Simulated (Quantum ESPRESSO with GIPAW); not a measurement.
# Parts of the ²⁷Al shielding in AlO(OH)

AlO(OH), space group P1, No. 1. GIPAW with PBEsol, as programmed for Quantum ESPRESSO, gave the shielding tensors, after the atoms had been relaxed in the given cell. The method adds up four parts: the currents of the core electrons, of the valence electrons as smooth waves, and two corrections for what these waves miss close to the nucleus, one diamagnetic and one paramagnetic.

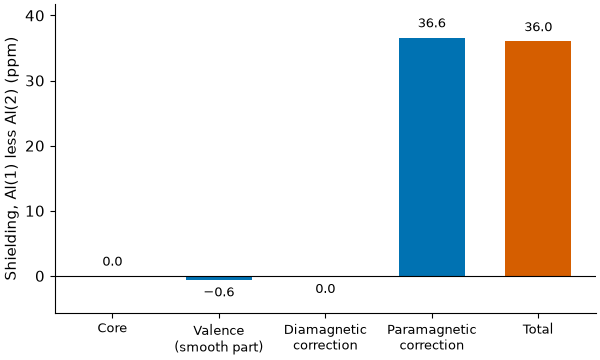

| site | neighbours | core | valence | diamagnetic corr. | paramagnetic corr. | shielding (ppm) |
| --- | --- | --- | --- | --- | --- | --- |
| Al(2) | four O at 1.73 to 2.03 Å | 765.9 | −18.1 | 2.2 | −250.3 | 499.7 |
| Al(1) | six O at 1.87 to 1.99 Å | 765.9 | −18.7 | 2.2 | −213.7 | 535.7 |

Al(1) is shielded by 36.0 ppm more than Al(2). Most of this, 36.6 ppm, comes from the paramagnetic correction. The core, though it shields strongly, is taken from the free atom and drops out of the difference. The paramagnetic part depends on how easily the field mixes filled with empty states around the atom, which is where neighbours and bonds tell. NMR of AlO(OH) has been measured on another structure (Cmc2₁).

Unless a measurement is named, the values are calculated.

Measured cost of this study's runs, whether or not they are used above (PBEsol, AlHO2, 8 atoms, k-mesh 5×4×2, cutoff 55 Ry), all on 4 MPI ranks of Arm Neoverse V2, shared host:

| program | run | wall time |
| --- | --- | --- |
| Quantum ESPRESSO's pw.x | SCF | 36 s |
| Quantum ESPRESSO's gipaw.x | NMR shieldings | 3 min |

Each time is that of one step. Some steps read the files of earlier runs, which need not all be listed here.

[This study's Quantum ESPRESSO runs used a patched development version (8.0dev).]
